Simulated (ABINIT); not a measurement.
## LaWN3 (R3m): RPA correlation energy against the basis

Wanted: RPA correlation energy of LaWN3 (R3m), with cost.

Main program and level: ABINIT 10.8.3; PBEsol and many-body steps on it, plane waves.

### 1. The starting structure

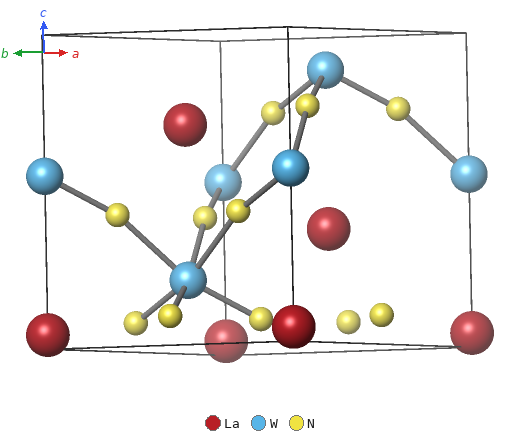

The cell as given, from a free direction (lanthanum red, tungsten blue, nitrogen yellow). This picture shows the conventional cell, with its axes. Some periodic images of atoms are drawn too.

The cell and positions are those that the Materials Project relaxed with its own functionals (PBE, PBE+U or r2SCAN), kept fixed. Spin-orbit coupling is left out unless a step names it.

### 2. Empty states on the mesh, 2×2×2 mesh, 237 bands

This step: ABINIT 10.8.3; DFT, PBEsol, plane waves, norm-conserving pseudopotentials.

The sums over transitions need many empty states on a uniform mesh; this step solves for them.

Contents of run.abi:

```
acell 3*1.0 Angstrom
rprim 
  2.851274172693 1.646183911121 2.354208060912
  -2.851274172693 1.646183911121 2.354208060912
  -0.000000000000 -3.292367822292 2.354208060877
ntypat 3
znucl 57 74 7
natom 5
typat 1 2 3 3 3
xred 
  0.045418000000 0.045418000000 0.045418000000
  0.550814000000 0.550814000000 0.550814000000
  0.086918000000 0.595930000000 0.595930000000
  0.595930000000 0.595930000000 0.086918000000
  0.595930000000 0.086918000000 0.595930000000
pp_dirpath "pseudos"
pseudos "La.upf, W.upf, N.upf"
ecut 50
ngkpt 2 2 2
nshiftk 1
shiftk 0 0 0
kptopt 1
chksymbreak 0
iscf -2
irdden 1
istwfk *1
nband 237
nbdbuf 20
tolwfr 1e-09
nstep 60
prtvol 0
indata_prefix "in"
outdata_prefix "out"
tmpdata_prefix "tmp"
```

On the command line:

```bash
OMP_NUM_THREADS=1 mpirun -n 4 abinit run.abi > log
```

Numbers of over 12 decimals in the logs are rounded to 6 here.

Output:

```text
.Version 10.8.3 of ABINIT. v10.8.2 released Aug 2026.

 Symmetries : space group R3 m (#160); Bravais hR (rhombohedral)
[... echo of the input left out ...]
== DATASET  1 ==================================================================
-   mpi_nproc: 4, omp_nthreads: 1 (-1 if OMP is not activated)

--- !DatasetInfo
iteration_state: {dtset: 1, }
dimensions: {natom: 5, nkpt: 4, mband: 237, nsppol: 1, nspinor: 1, nspden: 1, mpw: 7604, }
cutoff_energies: {ecut:  50.0, pawecutdg:  -1.0, }
electrons: {nelect:   4.00000000E+01, charge:   0.00000000E+00, occopt:   1.00000000E+00, tsmear:   1.00000000E-02, }

 Real(R)+Recip(G) space primitive vectors, cartesian coordinates (Bohr,Bohr^-1):
 R(1)=  5.3881273  3.1108367  4.4488085  G(1)=  0.0927966  0.0535762  0.0749264
 R(2)= -5.3881273  3.1108367  4.4488085  G(2)= -0.0927966  0.0535762  0.0749264
 R(3)=  0.0000000 -6.2216735  4.4488085  G(3)=  0.0000000 -0.1071523  0.0749264
 Unit cell volume ucvol=  4.4741447E+02 bohr^3
 Angles (23,13,12)=  8.95717193E+01  8.95717193E+01  8.95717193E+01 degrees

 getcut: wavevector=  0.0000  0.0000  0.0000  ngfft=  50  50  50
         ecut(hartree)=     50.000   => boxcut(ratio)=   2.05382

--- Pseudopotential description ------------------------------------------------
- La Generated using ONCVPSP code by D. R. Hamann
- 57.00000  11.00000  180301                  znucl, zion, pspdat
12 -116133 3 -1 1812                          pspcod,pspxc,lmax,lloc,mmax
     nproj     2     2     2     2
  pspatm : epsatm=   29.08531999
         --- l  ekb(1:nproj) -->
             0    6.695600    0.639047
             1    6.383649    1.151322
             2    3.612966    0.847811
[...]
pspatm: atomic psp has been read  and splines computed

- W Generated using ONCVPSP code by D. R. Hamann
- 74.00000  14.00000  180301                  znucl, zion, pspdat
12 -116133 3 -1 1396                          pspcod,pspxc,lmax,lloc,mmax
     nproj     2     2     2     2
  pspatm : epsatm=   11.51367016
         --- l  ekb(1:nproj) -->
[...]
pspatm: atomic psp has been read  and splines computed

- N Generated using ONCVPSP code by D. R. Hamann
-  7.00000   5.00000  180301                  znucl, zion, pspdat
12 -116133 1 -1 1058                          pspcod,pspxc,lmax,lloc,mmax
     nproj     2     2     0     0
  pspatm : epsatm=    5.26508482
         --- l  ekb(1:nproj) -->
[...]
pspatm: atomic psp has been read  and splines computed

--------------------------------------------------------------------------------

================================================================================
 prteigrs : about to open file out_EIG
 Non-SCF case, kpt    1 (  0.00000  0.00000  0.00000), residuals and eigenvalues=
  6.92E-10  2.39E-10  5.50E-10  2.74E-10  7.68E-10  2.34E-10  1.46E-10  6.20E-10
  2.50E-10  1.61E-10  5.00E-10  2.01E-10  5.20E-10  8.58E-10  1.38E-10  7.48E-10
  2.54E-10  7.34E-10  1.23E-10  6.99E-10  1.44E-10  5.90E-10  5.40E-10  2.64E-10
[...]
1.37E-04  5.14E-05  3.97E-04  7.47E-04  6.36E-04
 -2.3588E+00 -1.0459E+00 -1.0459E+00 -1.0448E+00 -7.7976E-01 -1.9262E-01
 -1.8095E-01 -1.8095E-01 -1.5365E-01 -1.0939E-01 -1.0939E-01  2.6131E-01
  2.6804E-01  2.6804E-01  2.8771E-01  2.8771E-01  3.1496E-01  3.3156E-01
[...]
4.2883E+00  4.2883E+00  4.3024E+00  4.3209E+00  4.3209E+00  4.3360E+00
  4.3397E+00  4.3397E+00  4.3654E+00  4.3893E+00  4.3895E+00  4.4040E+00
[...]
prteigrs : prtvol=0 or 1, do not print more k-points.

--- !ResultsGS
iteration_state: {dtset: 1, }
comment   : Summary of ground state results
lattice_vectors:
- [  5.3881273,   3.1108367,   4.4488085, ]
- [ -5.3881273,   3.1108367,   4.4488085, ]
- [ -0.0000000,  -6.2216735,   4.4488085, ]
lattice_lengths: [   7.64860,    7.64860,    7.64860, ]
lattice_angles: [ 89.572,  89.572,  89.572, ] # degrees, (23, 13, 12)
lattice_volume:   4.4741447E+02
convergence: {deltae:  0.000E+00, res2:  0.000E+00, residm:  9.971E-10, diffor:  0.000E+00, }
etotal    :  -1.42158301E+02
entropy   :   0.00000000E+00
fermie    :   3.90939638E-01
cartesian_stress_tensor: null
pressure_GPa: null
xred      :
- [  4.5418E-02,   4.5418E-02,   4.5418E-02, La]
- [  5.5081E-01,   5.5081E-01,   5.5081E-01,  W]
- [  8.6918E-02,   5.9593E-01,   5.9593E-01,  N]
- [  5.9593E-01,   5.9593E-01,   8.6918E-02,  N]
- [  5.9593E-01,   8.6918E-02,   5.9593E-01,  N]
cartesian_forces: null
force_length_stats: {min: null, max: null, mean: null, }

 Integrated electronic density in atomic spheres:
 ------------------------------------------------
 Atom  Sphere_radius  Integrated_density
[...]
================================================================================

 ----iterations are completed or convergence reached----

 Mean square residual over all n,k,spin=   51.145E-11; max=  99.707E-11
 reduced coordinates (array xred) for    5 atoms
[...]
0.595930000000      0.595930000000      0.086918000000
       0.595930000000      0.086918000000      0.595930000000

 cartesian coordinates (angstrom) at end:
    1      0.000000    -2.27e-12     0.320770
    2     -0.000000    -2.754e-11     3.890192
    3     -1.451333    -0.837927     3.010509
    4      0.000000     1.675855     3.010509
    5      1.451333    -0.837927     3.010509
 length scales=  1.889726125908  1.889726125908  1.889726125908 bohr
              =  1.000000000000  1.000000000000  1.000000000000 angstroms
 prteigrs : about to open file out_EIG
 Eigenvalues (hartree) for nkpt=   4  k points:
 kpt#   1, nband=237, wtk=  0.12500, kpt=  0.0000  0.0000  0.0000 (reduced coord)
[...]
4.23667    4.24983    4.27371    4.28229    4.28229    4.28276    4.28825    4.28825
   4.30236    4.32089    4.32089    4.33602    4.33967    4.33967    4.36539    4.38925
   4.38946    4.40395    4.40481    4.42794    4.43664
 prteigrs : prtvol=0 or 1, do not print more k-points.

== END DATASET(S) ==============================================================
================================================================================

 -outvars: echo values of variables after computation  --------
            nband         237
             nkpt           4
          spgroup         160
 [... the other variables as echoed above ...]

 Calculation completed.
```

It took 2.2 min on 4 MPI ranks of Arm Neoverse V1, shared host; peak memory 0.51 GiB; 8.8 min of CPU time.

Numbers from this step:

- gap: 0.8985 eV
- k of the valence top: 0.5, 0.5, 0.5
- k of the conduction bottom: 0, 0, 0
- least direct gap: 2.232 eV
- k points computed: 4
- lowest point of the top converged band, above the valence top: 103.3407 eV

On this mesh the gap is 0.899 eV.

The density comes from a self-consistent run that is not shown.

### 3. RPA energy: 2×2×2 mesh, 52 bands, screening to 43.5 eV

The RPA dielectric matrix is built and inverted for each q.

This step: RPA screening on PBEsol, plane waves, norm-conserving pseudopotentials.

Changes to run.abi since step 2:

```diff
@@ -23,10 +23,15 @@
 chksymbreak 0
-iscf -2
-irdden 1
 istwfk *1
-nband 237
-nbdbuf 20
-tolwfr 1e-09
-nstep 60
-prtvol 0
+occopt 1
+irdwfk 1
+optdriver 3
+nband 52
+ecuteps 1.6
+inclvkb 2
+awtr 1
+symchi 1
+gwcalctyp 1
+nfreqre 0
+nfreqim 8
+gwrpacorr 1
 indata_prefix "in"
```

Output:

```text
.Version 10.8.3 of ABINIT. v10.8.2 released Aug 2026.

 Symmetries : space group R3 m (#160); Bravais hR (rhombohedral)
[... echo of the input left out ...]
== DATASET  1 ==================================================================
-   mpi_nproc: 4, omp_nthreads: 1 (-1 if OMP is not activated)

--- !DatasetInfo
iteration_state: {dtset: 1, }
dimensions: {natom: 5, nkpt: 4, mband: 52, nsppol: 1, nspinor: 1, nspden: 1, mpw: 7604, }
cutoff_energies: {ecut:  50.0, pawecutdg:  -1.0, }
electrons: {nelect:   4.00000000E+01, charge:   0.00000000E+00, occopt:   1.00000000E+00, tsmear:   1.00000000E-02, }

 SCREENING: Calculation of the susceptibility and dielectric matrices

 Based on a program developped by R.W. Godby, V. Olevano, G. Onida, and L. Reining.
 Incorporated in ABINIT by V. Olevano, G.-M. Rignanese, and M. Torrent.
.Using double precision arithmetic ; gwpc =  8

[... cell and pseudopotentials left out ...]
--------------------------------------------------------------------------------

 ==== K-mesh for the wavefunctions ====
 Number of points in the irreducible wedge :     4
[... list of points left out ...]
 Together with  6 symmetry operations and time-reversal symmetry
 yields     8 points in the full Brillouin Zone.

 ==== Q-mesh for the screening function ====
 Number of points in the irreducible wedge :     4
[... list of points left out ...]
 Together with  6 symmetry operations and time-reversal symmetry
 yields     8 points in the full Brillouin Zone.

 setmesh: FFT mesh size selected  =    30x   30x   30
          total number of points  =        27000

 vcoul_init : cutoff-mode = AUXILIARY_FUNCTION
 q-points for optical limit:   1
     1)      0.000010    0.000020    0.000030

- screening: taking advantage of time-reversal symmetry
- Maximum band index for partially occupied states nbvw = 20
- Remaining bands to be divided among processors   nbcw = 32
- Number of bands treated by each node ~8

 Number of electrons calculated from density =   40.0000; Expected =   40.0000
 average of density, n =  0.089403
 r_s =    1.3874
 omega_plasma =   28.8423 [eV]

 calculating chi0 at frequencies [eV] :
  1    0.000000E+00    0.000000E+00
  2    0.000000E+00    1.343289E+03
  3    0.000000E+00    2.404413E+02
[...]
8    0.000000E+00    3.079585E+00
  9    0.000000E+00    5.512287E-01

--------------------------------------------------------------------------------
  q-point number  1        q = ( 0.000000, 0.000000, 0.000000) [r.l.u.]
--------------------------------------------------------------------------------
[... chi0 elements left out ...]
  [... further frequencies ...]

 For q-point:  0.000010 0.000020 0.000030
  dielectric constant =   9.7651
  dielectric constant without local fields =  10.6754

  Average fulfillment of the sum rule on Im[epsilon] for q-point    1 :     40.31  [%]
[... wings left out ...]
  q-point number  2        q = ( 0.500000, 0.000000, 0.000000) [r.l.u.]
--------------------------------------------------------------------------------
[... chi0 elements left out ...]
  [... further frequencies ...]

  Average fulfillment of the sum rule on Im[epsilon] for q-point    2 :     56.37  [%]

 [... 2 further q-points ...]
```

The job ended after 8.6 s (4 MPI ranks; peak memory 0.79 GiB; 34 s of CPU time).

This step gave:

```yaml
eps_infinity_with_local_fields_on_this_mesh_along_the_program_s_q_direction: 9.765
the_same_without_local_fields: 10.68
plasma_frequency: 28.84 eV
plane_waves_in_the_screening_matrix: 33
rpa_correlation_energy: -19.65 eV
```

Local fields lower ε∞ by 9 %. On a Γ-centred mesh this coarse the value itself is usually too large, while a short band sum pulls it down.

### 4. RPA energy: 2×2×2 mesh, 89 bands, screening to 70.7 eV

Changes to run.abi since step 3:

```diff
@@ -27,4 +27,4 @@
 optdriver 3
-nband 52
-ecuteps 1.6
+nband 89
+ecuteps 2.6
 inclvkb 2
```

Output:

```text
.Version 10.8.3 of ABINIT. v10.8.2 released Aug 2026.

 Symmetries : space group R3 m (#160); Bravais hR (rhombohedral)
[... echo of the input left out ...]
== DATASET  1 ==================================================================
-   mpi_nproc: 4, omp_nthreads: 1 (-1 if OMP is not activated)

--- !DatasetInfo
iteration_state: {dtset: 1, }
dimensions: {natom: 5, nkpt: 4, mband: 89, nsppol: 1, nspinor: 1, nspden: 1, mpw: 7604, }
cutoff_energies: {ecut:  50.0, pawecutdg:  -1.0, }
electrons: {nelect:   4.00000000E+01, charge:   0.00000000E+00, occopt:   1.00000000E+00, tsmear:   1.00000000E-02, }

 SCREENING: Calculation of the susceptibility and dielectric matrices

 Based on a program developped by R.W. Godby, V. Olevano, G. Onida, and L. Reining.
 Incorporated in ABINIT by V. Olevano, G.-M. Rignanese, and M. Torrent.
.Using double precision arithmetic ; gwpc =  8

[... cell and pseudopotentials left out ...]
--------------------------------------------------------------------------------

 ==== K-mesh for the wavefunctions ====
 Number of points in the irreducible wedge :     4
[...]
- Number of bands treated by each node ~17

 Number of electrons calculated from density =   40.0000; Expected =   40.0000
 average of density, n =  0.089403
 r_s =    1.3874
 omega_plasma =   28.8423 [eV]

 calculating chi0 at frequencies [eV] :
  1    0.000000E+00    0.000000E+00
  2    0.000000E+00    1.343289E+03
  3    0.000000E+00    2.404413E+02
[...]
8    0.000000E+00    3.079585E+00
  9    0.000000E+00    5.512287E-01

--------------------------------------------------------------------------------
  q-point number  1        q = ( 0.000000, 0.000000, 0.000000) [r.l.u.]
--------------------------------------------------------------------------------
[... chi0 elements left out ...]
  [... further frequencies ...]

 For q-point:  0.000010 0.000020 0.000030
  dielectric constant =   9.7225
  dielectric constant without local fields =  10.7481

  Average fulfillment of the sum rule on Im[epsilon] for q-point    1 :     63.92  [%]
[... wings left out ...]
  q-point number  2        q = ( 0.500000, 0.000000, 0.000000) [r.l.u.]
--------------------------------------------------------------------------------
[... chi0 elements left out ...]
  [... further frequencies ...]

  Average fulfillment of the sum rule on Im[epsilon] for q-point    2 :     74.57  [%]

 [... 2 further q-points ...]
```

The job ended after 15 s (4 MPI ranks; peak memory 0.85 GiB; 58 s of CPU time).

This step gave:

```yaml
eps_infinity_with_local_fields_on_this_mesh_along_the_program_s_q_direction: 9.723
the_same_without_local_fields: 10.75
plasma_frequency: 28.84 eV
plane_waves_in_the_screening_matrix: 81
rpa_correlation_energy: -34.32 eV
```

(Part 1 of 2 ends here.)

[Paths, hosts, dates, memory and timing lines, banners, echoed tables and standing remarks are left out of the program output.]

[Logs are printed without paths, hosts, clocks, repeated set-up lines and the standing remarks that a program may print on its own settings, such as how far it seeks lower states.]

[Runs of the session that timed out or met a known fault of the program may be left out.]

[Hosts, paths, dates, database ids (printed as entryN), source tags and the programs' standing remarks are cut or masked in the printed files.]

[G0W0 gaps are taken among the corrected bands and points alone; a level outside them can change the order at an edge.]

[Where the unnamed code stands beside ABINIT at settings called matched, ABINIT's density can come from a denser mesh and the files from another edition; pairs whose starting gaps differed by over 0.03 eV were left out, so agreement reads better than it is.]
